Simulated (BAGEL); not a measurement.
**HF/3-21G (density fitting with cc-pvqz-jkfit) run of C4H6 (Bicyclo[1.1.0]butane)**

What is the vertical ionisation energy of C4H6 (Bicyclo[1.1.0]butane) at HF/3-21G (density fitting with cc-pvqz-jkfit)? 

The results are computed with BAGEL 1.2.2.

**Experimental background.**

NIST CCCBDB quotes, for the gas: dipole moment 0.68 D.

How close the calculation comes is told below.

**1. The molecule**

C4H6: 10 atoms, total charge 0, spin state singlet. As SMILES, `C1C2CC12`. The coordinates come from a PBE0-D4/def2-TZVP relaxation.

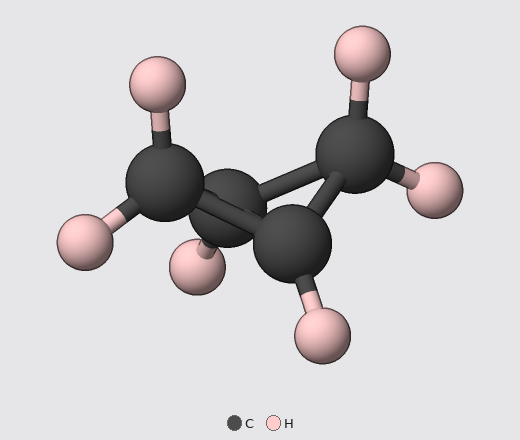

Viewed from a chosen angle; carbon dark grey, hydrogen pink.

**2. The energy at HF/3-21G (density fitting with cc-pvqz-jkfit)**

File hf.json:

```json
{ "bagel": [

{
  "title": "molecule",
  "basis": "3-21g",
  "df_basis": "cc-pvqz-jkfit",
  "angstrom": "true",
  "geometry": [
    { "atom": "C", "xyz": [      -0.500360,       0.926240,      -0.506260 ] },
    { "atom": "C", "xyz": [      -0.480080,      -0.553570,      -0.339790 ] },
    { "atom": "C", "xyz": [       0.234320,      -0.614330,       0.965540 ] },
    { "atom": "C", "xyz": [       0.762290,       0.222750,      -0.147350 ] },
    { "atom": "H", "xyz": [      -0.581140,       1.306650,      -1.520300 ] },
    { "atom": "H", "xyz": [      -0.999060,       1.537560,       0.247130 ] },
    { "atom": "H", "xyz": [      -0.700790,      -1.335320,      -1.047900 ] },
    { "atom": "H", "xyz": [      -0.206710,      -0.123920,       1.834450 ] },
    { "atom": "H", "xyz": [       0.771970,      -1.530770,       1.190450 ] },
    { "atom": "H", "xyz": [       1.699560,       0.164700,      -0.675970 ] }
  ]
},

{
  "title": "hf"
},

{
  "title": "print",
  "file": "orbitals.molden",
  "orbitals": "true"
}

]}
```

Started as:

```bash
$ BAGEL_NUM_THREADS=1 BAGEL hf.json > hf.out
```

The log of the run:

```text
* using 1 threads per process

  ===============================================================
  ===============================================================

  *** Geometry ***

  { "atom" : "C", "xyz" : [     -0.945543,      1.750340,     -0.956693 ] },
  { "atom" : "C", "xyz" : [     -0.907220,     -1.046096,     -0.642110 ] },
  { "atom" : "C", "xyz" : [      0.442801,     -1.160915,      1.824606 ] },
  { "atom" : "C", "xyz" : [      1.440519,      0.420936,     -0.278451 ] },
  { "atom" : "H", "xyz" : [     -1.098195,      2.469211,     -2.872951 ] },
  { "atom" : "H", "xyz" : [     -1.887950,      2.905567,      0.467008 ] },
  { "atom" : "H", "xyz" : [     -1.324301,     -2.523389,     -1.980244 ] },
  { "atom" : "H", "xyz" : [     -0.390625,     -0.234175,      3.466608 ] },
  { "atom" : "H", "xyz" : [      1.458812,     -2.892736,      2.249624 ] },
  { "atom" : "H", "xyz" : [      3.211703,      0.311238,     -1.277398 ] },

  Number of auxiliary basis functions:      730

  Since a DF basis is specified, we compute 2- and 3-index integrals:
    o Being stored without compression. Storage requirement is 0.013 GB

  Number of basis functions:       48
  Number of electrons      :       30

    * METHOD: MOLECULE                             0.53

  *** RHF ***

  === Nuclear Repulsion ===
   116.9673174099

      * DIIS with orbital gradients will be used.

  === RHF iteration (3-21g) ===
      0       -153.92281334          0.01772206           0.06
      1       -153.97878137          0.00417231           0.06
      2       -153.98314360          0.00173063           0.06
      3       -153.98374620          0.00011687           0.06
      4       -153.98375230          0.00003835           0.06
      5       -153.98375266          0.00000625           0.06
      6       -153.98375268          0.00000199           0.06
      7       -153.98375268          0.00000022           0.06
      8       -153.98375268          0.00000005           0.06
      9       -153.98375268          0.00000002           0.06
     10       -153.98375268          0.00000000           0.06
    * SCF iteration converged.

    * Permanent dipole moment:
           (   -0.151752,     0.177976,     0.262041) a.u.

    * METHOD: HF                                   0.74

    * METHOD: PRINT                                0.00

  ===============================================================
```

Run time: 1.4 s. Hardware: 1 thread of Arm Neoverse V2, shared host; peak memory 0.09 GiB.

**3. The doublet cation**

File calc.json:

```json
{ "bagel" : [

{
  "title" : "molecule",
  "basis" : "3-21g",
  "df_basis" : "cc-pvqz-jkfit",
  "angstrom" : true,
  "geometry" : [
    { "atom" : "C", "xyz" : [   -0.500360,    0.926240,   -0.506260 ] },
    { "atom" : "C", "xyz" : [   -0.480080,   -0.553570,   -0.339790 ] },
    { "atom" : "C", "xyz" : [    0.234320,   -0.614330,    0.965540 ] },
    { "atom" : "C", "xyz" : [    0.762290,    0.222750,   -0.147350 ] },
    { "atom" : "H", "xyz" : [   -0.581140,    1.306650,   -1.520300 ] },
    { "atom" : "H", "xyz" : [   -0.999060,    1.537560,    0.247130 ] },
    { "atom" : "H", "xyz" : [   -0.700790,   -1.335320,   -1.047900 ] },
    { "atom" : "H", "xyz" : [   -0.206710,   -0.123920,    1.834450 ] },
    { "atom" : "H", "xyz" : [    0.771970,   -1.530770,    1.190450 ] },
    { "atom" : "H", "xyz" : [    1.699560,    0.164700,   -0.675970 ] }
  ]
},
{ "title" : "uhf", "charge" : 1, "nopen" : 1 },
{ "title" : "print", "file" : "orbitals.molden", "orbitals" : true }

]}
```

Started as:

```bash
$ BAGEL_NUM_THREADS=1 BAGEL calc.json > calc.out
```

The log of the run:

```text
* using 1 threads per process

  ===============================================================
  ===============================================================

  *** Geometry ***

  { "atom" : "C", "xyz" : [     -0.945543,      1.750340,     -0.956693 ] },
  { "atom" : "C", "xyz" : [     -0.907220,     -1.046096,     -0.642110 ] },
  { "atom" : "C", "xyz" : [      0.442801,     -1.160915,      1.824606 ] },
  { "atom" : "C", "xyz" : [      1.440519,      0.420936,     -0.278451 ] },
  { "atom" : "H", "xyz" : [     -1.098195,      2.469211,     -2.872951 ] },
  { "atom" : "H", "xyz" : [     -1.887950,      2.905567,      0.467008 ] },
  { "atom" : "H", "xyz" : [     -1.324301,     -2.523389,     -1.980244 ] },
  { "atom" : "H", "xyz" : [     -0.390625,     -0.234175,      3.466608 ] },
  { "atom" : "H", "xyz" : [      1.458812,     -2.892736,      2.249624 ] },
  { "atom" : "H", "xyz" : [      3.211703,      0.311238,     -1.277398 ] },

  Number of auxiliary basis functions:      730

  Since a DF basis is specified, we compute 2- and 3-index integrals:
    o Being stored without compression. Storage requirement is 0.013 GB

  Number of basis functions:       48
  Number of electrons      :       30

    * METHOD: MOLECULE                             0.54

  *** Open-shell HF ***

  === Nuclear Repulsion ===
   116.9673174099

      * DIIS with orbital gradients will be used.

  === UHF iteration (3-21g) ===
      0       -153.59754171          0.03207209           0.11
      1       -153.66579918          0.01004426           0.11
      2       -153.67345040          0.00396212           0.11
      3       -153.67528170          0.00172989           0.11
      4       -153.67621264          0.00060209           0.11
      5       -153.67656540          0.00015751           0.11
      6       -153.67661178          0.00006396           0.11
      7       -153.67662699          0.00003331           0.11
      8       -153.67663618          0.00001113           0.11
      9       -153.67663784          0.00000492           0.11
     10       -153.67663809          0.00000267           0.11
     11       -153.67663815          0.00000086           0.11
     12       -153.67663816          0.00000021           0.11
     13       -153.67663816          0.00000010           0.11
     14       -153.67663816          0.00000005           0.11
     15       -153.67663816          0.00000002           0.11
     16       -153.67663816          0.00000001           0.11
    * SCF iteration converged.

    * S^2 (UHF) is 0.7899

    * Permanent dipole moment:
           (   -0.131632,     0.154365,     0.227282) a.u.

    * METHOD: UHF                                  2.01

    * METHOD: PRINT                                0.00

  ===============================================================
```

It took 2.7 s on 1 thread of Arm Neoverse V2, shared host; peak memory 0.091 GiB.

**4. What came out**

At HF/3-21G (density fitting with cc-pvqz-jkfit):

| quantity | value |
| --- | --- |
| singlet C4H6: total energy | -153.98375 Eh |
| singlet C4H6: dipole moment | 0.89 D |
| singlet C4H6: HOMO energy | -9.68 eV |
| singlet C4H6: LUMO energy | 7.38 eV |
| singlet C4H6: HOMO–LUMO gap | 17.06 eV |
| doublet cation: total energy | -153.67664 Eh |
| doublet cation: ⟨S²⟩ | 0.790 |
| vertical ionisation energy (to the doublet cation) | 8.357 eV |

What this shows: Removing an electron at fixed nuclei costs 8.36 eV (806 kJ/mol). The negative HOMO energy of the first species, 9.68 eV, lies 1.32 eV above that difference. At HF/3-21G: The measured dipole moment is 0.68 D (NIST CCCBDB); the computed value is 0.21 D (31 %) too high.
